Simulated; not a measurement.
**BLYP/STO-3G run of N2 (SMILES N#N)**

What is the vertical ionisation energy of N2 at BLYP/STO-3G? 

The calculation is run with an electronic-structure code.

29 further runs of the same task are left out: 15 that didn't finish, 14 set aside as unsound or not needed.

**The experiment to reproduce.**

NIST CCCBDB quotes, for the gas: vertical ionisation energy 15.58 eV.

The results are compared with them further down.

**1. The structure to begin with**

N2: 2 atoms, total charge 0, spin state singlet. SMILES: `N#N`. Geometry: relaxed at PBE0-D4/def2-TZVP.

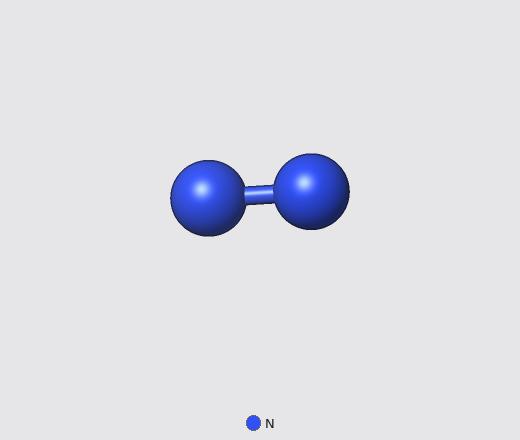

The structure, seen from a chosen angle (nitrogen blue).

**2. The energy at BLYP/STO-3G**

in.yaml reads:

```yaml
crystal:
  periodic: [false, false, false]
  atoms:
    - symbol: "N"
      position_ang: [0.465500, -0.150300, 0.239800]
    - symbol: N
      position_ang: [-0.465500, 0.150300, -0.239800]
basis:
  gaussian:
    orbitals: STO-3G
total_charge: 0
hamiltonian:
  xc: {name: BLYP}
accuracy: high
```

Run with:

```console
$ dft run in.yaml --threads 1 --pin off --max-ram 2610MiB --events-out events.jsonl --progress --plain --runs-dir runs
```

Log:

```text
Warning: RAYON_NUM_THREADS=1 ignored (pool sized by the plan → 1); use --threads N
Functional definition: BLYP
  name "BLYP"
  parameter beta = 0.0042
  parameter a = 0.04918
  parameter b = 0.132
  parameter c = 0.2533
  parameter d = 0.349
  exchange = b88_x(beta = beta)
  correlation = lyp_c(a = a, b = b, c = c, d = d)
150 factors; integrals over basis functions are off by at most 1.5e-8 eV
mean field evaluation 1: about -2938.8639 eV, gradient 5.4e0 eV
mean field evaluation 2: about -2938.9579 eV, gradient 6.0e-1 eV
mean field evaluation 4: about -2938.9081 eV, gradient 1.8e-1 eV
mean field evaluation 8: about -2938.9082 eV, gradient 4.5e-4 eV
mean field -2938.90823932 eV, -108.0028857314 hartree, gradient 3.9e-9 eV, S^2 0.000000; 0 other end points of the search recorded, 0 dependent functions left out
reference -2938.90826028 eV, -108.0028865016 hartree; 7, 7 occupied and 3, 3 virtual orbitals, 150 factors
Total energy: -2938.90826028 eV, -108.0028865016 hartree
```

Wall time 0.26 s (1 thread of Intel Xeon Platinum 8375C at 2.90GHz (Ice Lake), shared host).

**3. The doublet cation**

job.yaml reads:

```yaml
crystal:
  periodic: [false, false, false]
  atoms:
    - {symbol: "N", position_ang: [0.465500, -0.150300, 0.239800]}
    - {symbol: N, position_ang: [-0.465500, 0.150300, -0.239800]}
basis:
  gaussian:
    orbitals: STO-3G
total_charge: 1
magnetization:
  spin_polarized: true
  initial_magnetization: 1
hamiltonian:
  xc: {name: BLYP}
accuracy: high
```

Run with:

```console
$ dft run job.yaml --threads 1 --pin off --max-ram 2610MiB --events-out events.jsonl --progress --plain --runs-dir runs
```

Log:

```text
Warning: RAYON_NUM_THREADS=1 ignored (pool sized by the plan → 1); use --threads N
[... 9 set-up lines as earlier in the session ...]
150 factors; integrals over basis functions are off by at most 1.5e-8 eV
mean field evaluation 1: about -2924.4331 eV, gradient 1.8e0 eV
mean field evaluation 2: about -2924.4619 eV, gradient 1.8e-1 eV
mean field evaluation 4: about -2924.4107 eV, gradient 1.4e-1 eV
mean field evaluation 8: about -2924.4108 eV, gradient 4.3e-5 eV
mean field -2924.41080069 eV, -107.4701146886 hartree, gradient 2.6e-9 eV, S^2 0.751236; 0 other end points of the search recorded, 0 dependent functions left out
reference -2924.41082213 eV, -107.4701154763 hartree; 7, 6 occupied and 3, 4 virtual orbitals, 150 factors
Total energy: -2924.41082213 eV, -107.4701154763 hartree
```

It took 0.42 s on 1 thread of Intel Xeon Platinum 8375C at 2.90GHz (Ice Lake), shared host.

**4. What came out**

At BLYP/STO-3G:

| quantity | value |
| --- | --- |
| singlet N2: total energy | -108.00289 Eh |
| doublet cation: total energy | -107.47012 Eh |
| doublet cation: ⟨S²⟩ | 0.751 |
| vertical ionisation energy (to the doublet cation) | 14.497 eV |

What this shows: Removing an electron at fixed nuclei costs 14.50 eV (1399 kJ/mol). The measured vertical value is 15.58 eV (NIST CCCBDB): this level is 1.08 eV (7 %) too low. In a minimal basis such a difference can be off by several eV, whatever the method.
